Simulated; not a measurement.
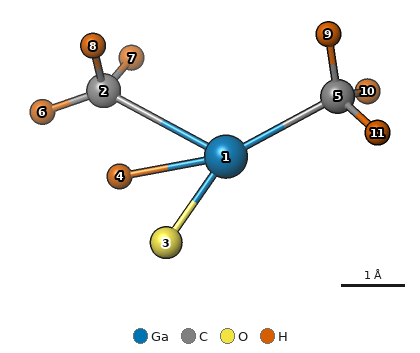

Figure 1. The structure as given in the input (ball-and-stick view, seen at a tilt; atoms are numbered from 1 in the order of the input). Sticks mark near contacts. Bond lengths as drawn: C–Ga 2.04 to 2.34 Å, C–H 1.09 Å, Ga–H 1.77 Å and Ga–O 1.68 Å.

C$_{2}$H$_{7}$GaO: geometry relaxation

The run: geometry relaxation of C$_{2}$H$_{7}$GaO. Method and program: RKS PBE0-D4/def2-SVP.

The input holds or restrains some coordinates. Figures and captions count atoms from 1; the log counts them from 0 in places.

## Input file
```yaml
crystal:
  periodic: [false, false, false]
  atoms:
    - {symbol: Ga, position_ang: [-0.254300, -0.436000, -0.621500]}
    - {symbol: C, position_ang: [0.915900, 1.527500, -0.103000]}
    - {symbol: O, position_ang: [0.054500, -0.013900, -2.219100]}
    - {symbol: H, position_ang: [0.593700, 0.921400, -1.379100]}
    - {symbol: C, position_ang: [-1.033800, -1.687000, 0.795500]}
    - {symbol: H, position_ang: [1.547700, 2.221000, -0.663400]}
    - {symbol: H, position_ang: [1.553700, 1.095300, 0.673500]}
    - {symbol: H, position_ang: [0.139000, 2.123200, 0.384500]}
    - {symbol: H, position_ang: [-1.462100, -1.114700, 1.616700]}
    - {symbol: H, position_ang: [-0.246500, -2.333500, 1.185000]}
    - {symbol: H, position_ang: [-1.807700, -2.303200, 0.331000]}
basis:
  gaussian: {orbitals: def2-SVP}
hamiltonian: {xc: pbe0, dispersion: d4}
relax: {f_tol: 0.04, max_steps: 150, escape_saddle: false, constraints: [{distance: [1, 3]}, {distance: [0, 1]}, {distance: [2, 3]}]}
```

Hardware: 4 threads of Intel Xeon @ 2.50GHz, 180 GiB of memory available, shared host.

Command:
```bash
dft run in.yaml --threads 4 --pin off --events-out ev --progress --plain --max-ram 9574MiB
```

## What the program printed
```
Functional definition: PBE0
  name "PBE0"
  cite "Adamo & Barone, J. Chem. Phys. 110, 6158 (1999) doi:10.1063/1.478522"
  cite "Perdew, Burke & Ernzerhof, Phys. Rev. Lett. 77, 3865 (1996) doi:10.1103/PhysRevLett.77.3865"
  parent pbe
  parameter a = 0.25
  parameter kappa = 0.804
  parameter beta = 0.06672455060314922
  exchange = (1 - a)*pbe_x(kappa = kappa, mu = beta*pi^2/3) + a*exact_x
  correlation = pbe_c(beta = beta)
1186 factors; integrals over basis functions are off by at most 3.1e-4 eV
mean field evaluation 1: about -56576.7652 eV, gradient 7.8e1 eV
mean field evaluation 2: about -56529.9264 eV, gradient 1.6e2 eV
mean field evaluation 4: about -56589.5505 eV, gradient 6.0e0 eV
mean field evaluation 8: about -56589.6421 eV, gradient 2.2e-1 eV
mean field evaluation 16: about -56589.6422 eV, gradient 2.0e-5 eV
mean field -56589.64222000 eV, -2079.6309937480 hartree, gradient 2.0e-5 eV, S^2 0.000000; 0 other end points of the search recorded, 0 dependent functions left out
the calculation of the forces begins
reference -56589.64225081 eV, -2079.6309948799 hartree; 29, 29 occupied and 80, 80 virtual orbitals, 1186 factors
relax step   1: F+E_penalty+E_count = -56589.79397202 eV  Δ(F+E_penalty+E_count) = +0.000e0 eV  max|allowed force component| = 2.429e0 eV/Å  Δτ_max = 0.0000 Å  (27 SCF iters, accepted)
  distance C 1 - H 3 held at 1.449000 Å   reaction = +2.8001e-1 eV/Å
  distance Ga 0 - C 1 held at 2.343831 Å   reaction = -4.4979e-2 eV/Å
  distance O 2 - H 3 held at 1.367890 Å   reaction = +7.7965e-1 eV/Å
these checks for a lower state are left out or cut short: starts, cluster_reference, orbital_swaps, neighbouring_geometries, increment
1186 factors; integrals over basis functions are off by at most 4.0e-4 eV
mean field -56589.77215293 eV, -2079.6357686950 hartree, gradient 2.0e-5 eV, S^2 0.000000; 0 other end points of the search recorded, 0 dependent functions left out
the calculation of the forces begins
reference -56589.77218352 eV, -2079.6357698190 hartree; 29, 29 occupied and 80, 80 virtual orbitals, 1186 factors
relax step   2: F+E_penalty+E_count = -56589.92581727 eV  Δ(F+E_penalty+E_count) = -1.318e-1 eV  max|allowed force component| = 9.569e-1 eV/Å  Δτ_max = 0.0760 Å  (30 SCF iters, accepted)
  distance C 1 - H 3 held at 1.449000 Å   reaction = +7.5052e-2 eV/Å
  distance Ga 0 - C 1 held at 2.343831 Å   reaction = +3.9891e-1 eV/Å
  distance O 2 - H 3 held at 1.367890 Å   reaction = +1.0167e0 eV/Å
these checks for a lower state are left out or cut short: starts, cluster_reference, orbital_swaps, neighbouring_geometries, increment
1186 factors; integrals over basis functions are off by at most 4.2e-4 eV
mean field -56589.79355367 eV, -2079.6365551576 hartree, gradient 1.3e-5 eV, S^2 0.000000; 0 other end points of the search recorded, 0 dependent functions left out
the calculation of the forces begins
reference -56589.79358416 eV, -2079.6365562783 hartree; 29, 29 occupied and 80, 80 virtual orbitals, 1186 factors
relax step   3: F+E_penalty+E_count = -56589.94805409 eV  Δ(F+E_penalty+E_count) = -2.224e-2 eV  max|allowed force component| = 1.374e-1 eV/Å  Δτ_max = 0.0891 Å  (30 SCF iters, accepted)
  distance C 1 - H 3 held at 1.449000 Å   reaction = +3.0926e-2 eV/Å
  distance Ga 0 - C 1 held at 2.343831 Å   reaction = +5.3553e-1 eV/Å
  distance O 2 - H 3 held at 1.367890 Å   reaction = +1.1845e0 eV/Å
these checks for a lower state are left out or cut short: starts, cluster_reference, orbital_swaps, neighbouring_geometries, increment
1186 factors; integrals over basis functions are off by at most 4.3e-4 eV
mean field evaluation 32: about -56589.7809 eV, gradient 5.6e-3 eV
mean field -56589.79639707 eV, -2079.6366596505 hartree, gradient 7.9e-6 eV, S^2 0.000000; 0 other end points of the search recorded, 0 dependent functions left out
the calculation of the forces begins
reference -56589.79642755 eV, -2079.6366607709 hartree; 29, 29 occupied and 80, 80 virtual orbitals, 1186 factors
relax step   4: F+E_penalty+E_count = -56589.95102074 eV  Δ(F+E_penalty+E_count) = -2.967e-3 eV  max|allowed force component| = 1.314e-1 eV/Å  Δτ_max = 0.0224 Å  (31 SCF iters, accepted)
  distance C 1 - H 3 held at 1.449000 Å   reaction = +6.2716e-2 eV/Å
  distance Ga 0 - C 1 held at 2.343831 Å   reaction = +5.3190e-1 eV/Å
  distance O 2 - H 3 held at 1.367890 Å   reaction = +1.1913e0 eV/Å
these checks for a lower state are left out or cut short: starts, cluster_reference, orbital_swaps, neighbouring_geometries, increment
1186 factors; integrals over basis functions are off by at most 4.4e-4 eV
mean field -56589.79788417 eV, -2079.6367143004 hartree, gradient 6.2e-6 eV, S^2 0.000000; 0 other end points of the search recorded, 0 dependent functions left out
the calculation of the forces begins
reference -56589.79791462 eV, -2079.6367154195 hartree; 29, 29 occupied and 80, 80 virtual orbitals, 1186 factors
relax step   5: F+E_penalty+E_count = -56589.95295041 eV  Δ(F+E_penalty+E_count) = -1.930e-3 eV  max|allowed force component| = 6.125e-2 eV/Å  Δτ_max = 0.0605 Å  (30 SCF iters, accepted)
  distance C 1 - H 3 held at 1.449000 Å   reaction = +1.0444e-1 eV/Å
  distance Ga 0 - C 1 held at 2.343831 Å   reaction = +5.3234e-1 eV/Å
  distance O 2 - H 3 held at 1.367890 Å   reaction = +1.1238e0 eV/Å
these checks for a lower state are left out or cut short: starts, cluster_reference, orbital_swaps, neighbouring_geometries, increment
1186 factors; integrals over basis functions are off by at most 4.3e-4 eV
mean field -56589.79851920 eV, -2079.6367376375 hartree, gradient 9.4e-6 eV, S^2 0.000000; 0 other end points of the search recorded, 0 dependent functions left out
the calculation of the forces begins
reference -56589.79854966 eV, -2079.6367387568 hartree; 29, 29 occupied and 80, 80 virtual orbitals, 1186 factors
relax step   6: F+E_penalty+E_count = -56589.95373634 eV  Δ(F+E_penalty+E_count) = -7.859e-4 eV  max|allowed force component| = 2.255e-2 eV/Å  Δτ_max = 0.0330 Å  (30 SCF iters, accepted)
  distance C 1 - H 3 held at 1.449000 Å   reaction = +1.2847e-1 eV/Å
  distance Ga 0 - C 1 held at 2.343831 Å   reaction = +5.0003e-1 eV/Å
  distance O 2 - H 3 held at 1.367890 Å   reaction = +1.0889e0 eV/Å
1186 factors; integrals over basis functions are off by at most 4.3e-4 eV
mean field evaluation 64: about -56589.7985 eV, gradient 2.6e-3 eV
```

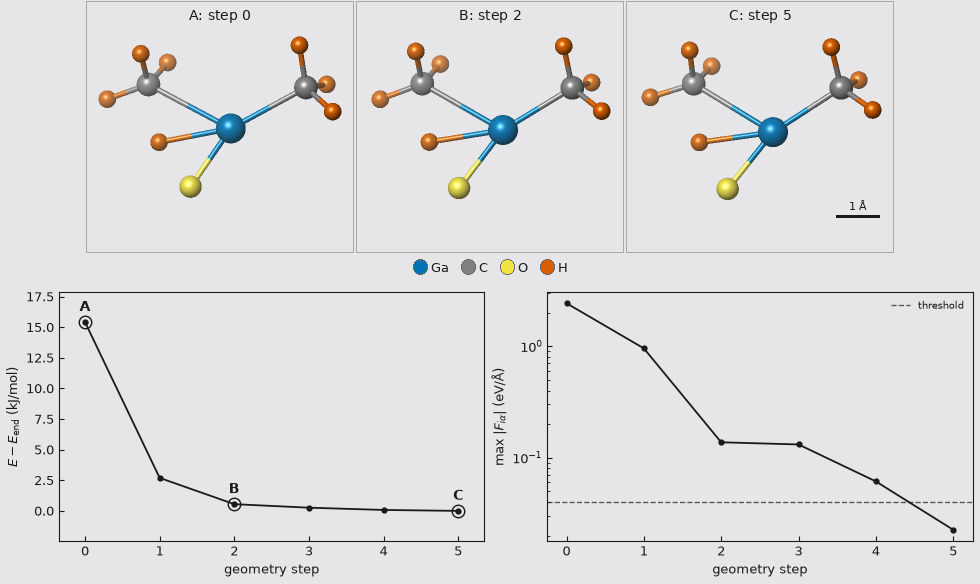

Figure 2. Frames of the restrained relaxation (ball-and-stick view, seen at a tilt) above the curves, on which the letters mark them (the first geometry is step 0 here and step 1 in the log).

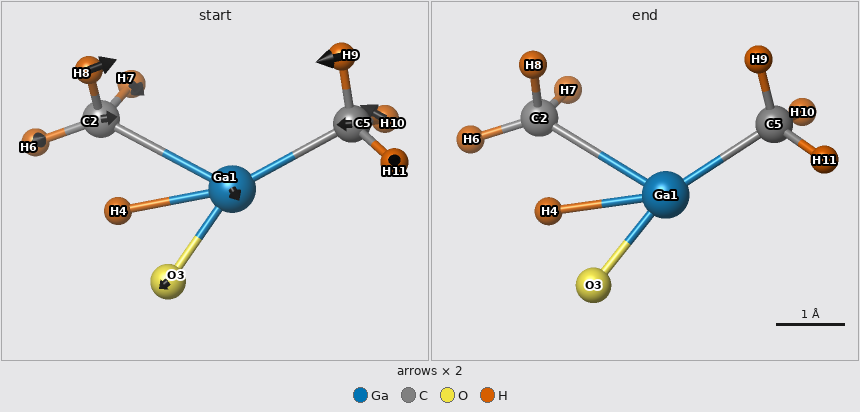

Figure 3. Before (left) and after (right) the restrained relaxation, at one scale (ball-and-stick view, seen at a tilt). The black arrows give the displacements, magnified 2 times. The atom that moves furthest after the best rigid fit is H8 (0.23 Å). By element the largest moves are H 0.23 Å, C 0.13 Å, Ga 0.11 Å, O 0.09 Å. Among the contacts that change: Ga1–C5 2.045 → 1.938 Å, Ga1–O3 1.681 → 1.725 Å, Ga1–H4 1.771 → 1.811 Å, C2–H6 1.093 → 1.105 Å. Among the angles that change: O3–Ga1–C5 151.9° → 160.7°, C2–Ga1–C5 123.3° → 115.6°, H4–Ga1–C5 161.5° → 153.8°. After 5 geometry steps the energy has fallen by 15.4 kJ/mol. The largest force component goes from 2.4 to 0.023 eV/Å. (Atoms are counted from 1 in the order of the input.)

```
mean field -56589.79851920 eV, -2079.6367376375 hartree, gradient 9.4e-6 eV, S^2 0.000000; 1 other end points of the search recorded, 0 dependent functions left out
the calculation of the forces begins
reference -56589.79854966 eV, -2079.6367387568 hartree; 29, 29 occupied and 80, 80 virtual orbitals, 1186 factors
Total energy: -56589.95376680 eV, -2079.6424428815 hartree
Atom 0 at    -0.300315    -0.504235    -0.694362 Å, force     0.262079     0.413774     0.159819 eV/Å
Atom 1 at     0.869887     1.421946    -0.050936 Å, force    -0.267180    -0.439034    -0.264781 eV/Å
Atom 2 at     0.086234     0.027250    -2.289324 Å, force     0.403489     0.707203     0.709043 eV/Å
Atom 3 at     0.600005     0.909864    -1.379295 Å, force    -0.389810    -0.675042    -0.600531 eV/Å
Atom 4 at    -0.997385    -1.585466     0.754831 Å, force     0.008088     0.001728     0.005232 eV/Å
Atom 5 at     1.421822     2.191896    -0.619954 Å, force    -0.009034    -0.005804     0.006398 eV/Å
Atom 6 at     1.601308     0.962991     0.633706 Å, force     0.000486    -0.007393     0.000463 eV/Å
Atom 7 at     0.095765     1.952298     0.526098 Å, force     0.000145    -0.002615     0.001740 eV/Å
Atom 8 at    -1.468530    -0.935707     1.506238 Å, force    -0.002754    -0.000836    -0.007607 eV/Å
Atom 9 at    -0.171058    -2.133698     1.231246 Å, force    -0.004473     0.007581    -0.004994 eV/Å
Atom 10 at    -1.737634    -2.307039     0.381853 Å, force    -0.001036     0.000437    -0.004782 eV/Å
Dipole moment:    -0.186951    -0.265075     0.826277 e Å
```

## Trajectory as extended XYZ (Å, eV, eV/Å), 6 frames, from step=1 to step=6
```
11
Properties=species:S:1:pos:R:3:forces:R:3 step=1 energy=-56589.79397
Ga   -0.2543   -0.4360   -0.6215   -0.7529  -1.1974   2.4191
C     0.9159    1.5275   -0.1030   -0.6173  -0.7181  -0.1261
O     0.0545   -0.0139   -2.2191    0.7450   1.2149  -0.8481
H     0.5937    0.9214   -1.3791   -0.1501  -0.3928  -0.6058
C    -1.0338   -1.6870    0.7955    0.5910   0.9458  -0.9154
H     1.5477    2.2210   -0.6634    0.1798   0.1507  -0.2978
H     1.5537    1.0953    0.6735    0.2358  -0.1864   0.1585
H     0.1390    2.1232    0.3845   -0.2144   0.1762   0.0824
H    -1.4621   -1.1147    1.6167   -0.1425   0.2148   0.2384
H    -0.2465   -2.3335    1.1850    0.2666  -0.1460   0.0661
H    -1.8077   -2.3032    0.3310   -0.1410  -0.0617  -0.1713
11
Properties=species:S:1:pos:R:3:forces:R:3 step=2 energy=-56589.92582
Ga   -0.2754   -0.4774   -0.6288   -0.0909  -0.0489   1.0517
C     0.8791    1.4849   -0.0719   -0.3655  -0.5655  -0.1185
O     0.0591   -0.0045   -2.2333    0.6242   0.9872   0.0534
H     0.5921    0.9161   -1.3733   -0.4271  -0.6913  -0.6242
C    -1.0044   -1.6389    0.7831    0.2359   0.3712  -0.4482
H     1.5114    2.1584   -0.6713    0.0666   0.0743  -0.0499
H     1.5398    1.0407    0.6897    0.0558  -0.0148  -0.0065
H     0.1156    2.1046    0.4221   -0.0221   0.0061  -0.0202
H    -1.4428   -1.0476    1.5956   -0.0300   0.0335   0.0381
H    -0.2007   -2.2732    1.1779    0.0145  -0.0576   0.0435
H    -1.7737   -2.2630    0.3103   -0.0614  -0.0942   0.0809
11
Properties=species:S:1:pos:R:3:forces:R:3 step=3 energy=-56589.94805
Ga   -0.2940   -0.4906   -0.6449    0.3478   0.4623  -0.0033
C     0.8753    1.4541   -0.0581   -0.2864  -0.4323  -0.1311
O     0.0821    0.0033   -2.2565    0.4104   0.8342   0.7664
H     0.5873    0.9170   -1.3727   -0.3705  -0.8261  -0.6938
C    -1.0003   -1.6108    0.7621   -0.0672  -0.0755   0.0205
H     1.4672    2.1720   -0.6584   -0.0658  -0.0334   0.0460
H     1.5824    1.0123    0.6675   -0.0726   0.0208  -0.0739
H     0.1007    2.0329    0.4727    0.0802  -0.0025  -0.0137
H    -1.4494   -0.9901    1.5506    0.0000  -0.0338   0.0041
H    -0.1873   -2.2138    1.1949   -0.0356   0.0291   0.0059
H    -1.7640   -2.2862    0.3428    0.0598   0.0570   0.0730
11
Properties=species:S:1:pos:R:3:forces:R:3 step=4 energy=-56589.95102
Ga   -0.2892   -0.4989   -0.6616    0.2745   0.5044   0.0063
C     0.8652    1.4486   -0.0550   -0.2276  -0.4692  -0.1762
O     0.0823    0.0155   -2.2701    0.4453   0.7489   0.8458
H     0.5960    0.9120   -1.3737   -0.4565  -0.7351  -0.7022
C    -0.9962   -1.6054    0.7589   -0.0409  -0.0699   0.0379
H     1.4601    2.1675   -0.6488   -0.0178  -0.0174   0.0224
H     1.5686    0.9950    0.6643   -0.0196   0.0261  -0.0229
H     0.1022    2.0346    0.4827    0.0106  -0.0394  -0.0217
H    -1.4428   -0.9785    1.5439    0.0083   0.0039  -0.0113
H    -0.1840   -2.2025    1.2001   -0.0102   0.0171   0.0007
H    -1.7621   -2.2877    0.3594    0.0339   0.0307   0.0212
11
Properties=species:S:1:pos:R:3:forces:R:3 step=5 energy=-56589.95295
Ga   -0.2976   -0.5028   -0.6842    0.2718   0.4543   0.1571
C     0.8676    1.4301   -0.0523   -0.2660  -0.4620  -0.2418
O     0.0856    0.0242   -2.2809    0.4325   0.7452   0.6787
H     0.6014    0.9152   -1.3803   -0.4432  -0.7536  -0.6071
C    -0.9972   -1.5926    0.7564    0.0005  -0.0047  -0.0016
H     1.4365    2.1810   -0.6293    0.0046   0.0150   0.0056
H     1.5864    0.9728    0.6466    0.0085  -0.0044   0.0006
H     0.0958    1.9801    0.5083   -0.0088   0.0030   0.0041
H    -1.4564   -0.9498    1.5206   -0.0064   0.0084  -0.0002
H    -0.1746   -2.1576    1.2181    0.0099  -0.0022   0.0086
H    -1.7474   -2.3005    0.3771   -0.0035   0.0011  -0.0040
11
Properties=species:S:1:pos:R:3:forces:R:3 step=6 energy=-56589.95374
Ga   -0.3003   -0.5042   -0.6944    0.2621   0.4138   0.1598
C     0.8699    1.4219   -0.0509   -0.2672  -0.4390  -0.2648
O     0.0862    0.0272   -2.2893    0.4035   0.7072   0.7090
H     0.6000    0.9099   -1.3793   -0.3898  -0.6750  -0.6005
C    -0.9974   -1.5855    0.7548    0.0081   0.0017   0.0052
H     1.4218    2.1919   -0.6200   -0.0090  -0.0058   0.0064
H     1.6013    0.9630    0.6337    0.0005  -0.0074   0.0005
H     0.0958    1.9523    0.5261    0.0001  -0.0026   0.0017
H    -1.4685   -0.9357    1.5062   -0.0028  -0.0008  -0.0076
H    -0.1711   -2.1337    1.2312   -0.0045   0.0076  -0.0050
H    -1.7376   -2.3070    0.3819   -0.0010   0.0004  -0.0048
```

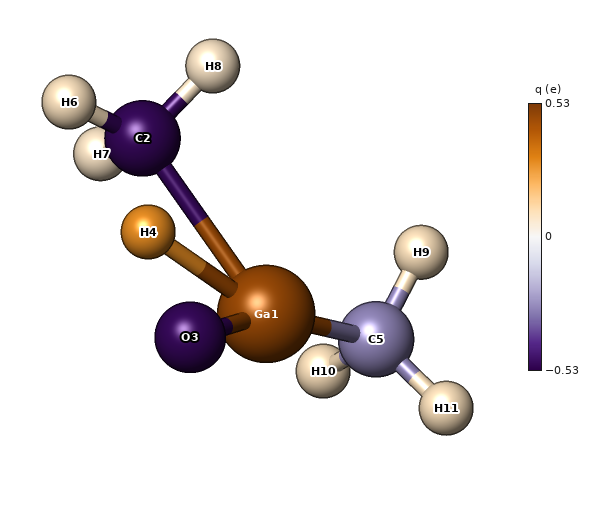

Figure 4. Mulliken charges, as the colour of each atom (ball-and-stick view, seen at a tilt; atoms are numbered from 1 in the order of the input). By element: Ga +0.47, C −0.50 to −0.28, O −0.50 and H +0.08 to +0.30 e.

## Key numbers

```json
{"quantity": "outcome", "value": "converged under the restraints of the input"}
{"quantity": "total energy", "value": "−56589.9538 eV"}
{"quantity": "mean-field energy", "value": "−56589.7985 eV"}
{"quantity": "dispersion energy", "value": "−0.1552 eV"}
{"quantity": "SCF solution under orbital rotations", "value": "stable"}
{"quantity": "largest force (length of the vector) at the end, held atoms and coordinates included", "value": "1.080 eV/Å"}
{"quantity": "dipole moment", "value": "4.26 D"}
{"quantity": "wall time", "value": "24 s (CPU time 80 s)"}
{"quantity": "peak memory", "value": "0.27 GiB"}
```
